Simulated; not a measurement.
# Charge states of Li_Si in SiC

Li on a Si site (Li_Si) in SiC (P6₃mc), in a supercell of 108 atoms, by r²SCAN. Formation energies are given with chemical potentials of the pure elements. For Si that is the Si-rich limit. Other conditions shift all charge states alike, by an amount that depends on the compounds of Li too. The solid line is the lowest formation energy, dotted lines continue each charge state, and the slope is the charge.

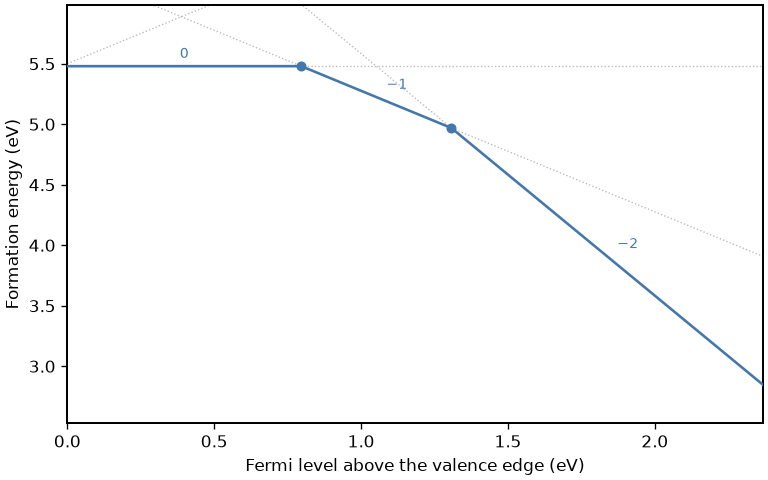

**Which charge state is the lowest with the Fermi level 0.5 eV above the valence edge, and what does the defect cost there?** 0, at 5.48 eV.

**Where is the level ε(−1/−2)?** 1.31 eV above the valence edge, which is 1.06 eV below the conduction edge.

Charge states from +1 to −2 were run. The corrections for finite cell size reach 0.89 eV. The gap is 2.37 eV in r²SCAN, as a rule still less than the measured one. The chemical potential of Li is that of the pure element; where a compound with the host's elements holds it more firmly, the true limit is lower, which raises all these energies alike and leaves the levels alone.

Unless a measurement is named, the values are calculated.

Measured cost of this study's runs, whether or not they are used above, all on 4 threads of Arm Neoverse V1, shared host:

| run | level | formula | atoms | charge | k-mesh | cutoff | runs | wall time |
| --- | --- | --- | --- | --- | --- | --- | --- | --- |
| relaxation of atoms | r2SCAN, spin-polarised | LiSi53C54 | 108 | -2 to +1 | 1×1×1 | 500 eV | 5 | 9.6 to 12 min each |
| relaxation of atoms | r2SCAN | LiSi53C54 | 108 | -1 to +1 | 1×1×1 | 500 eV | 2 | 4.5 to 5.1 min each |
| relaxation of atoms and bands | r2SCAN | SiC | 12 | 0 | 3×3×1 | 500 eV | 1 | 70 s |
| SCF and fields at the nuclei, from a saved state | r2SCAN, spin-polarised | LiSi53C54 | 108 | -2 to +1 | 2×2×2 | 500 eV | 5 | 8.2 to 12 min each |
| SCF, from a saved state | r2SCAN, spin-polarised | LiSi53C54 | 108 | 0 | 2×2×2 | 500 eV | 5 | 9.3 to 45 min each |
| SCF, from a saved state | r2SCAN | LiSi53C54 | 108 | -1 to +1 | 2×2×2 | 500 eV | 2 | 4 min each |
| SCF and bands | r2SCAN | SiC | 12 | 0 | 6×6×2 | 500 eV | 1 | 67 s |
| place-levels (post-processing) | r2SCAN | LiSi53C54 | 108 | 0 | – | – | 1 | 1.1 s |

Each time is that of one step. Some steps read the files of earlier runs, which need not all be listed here.
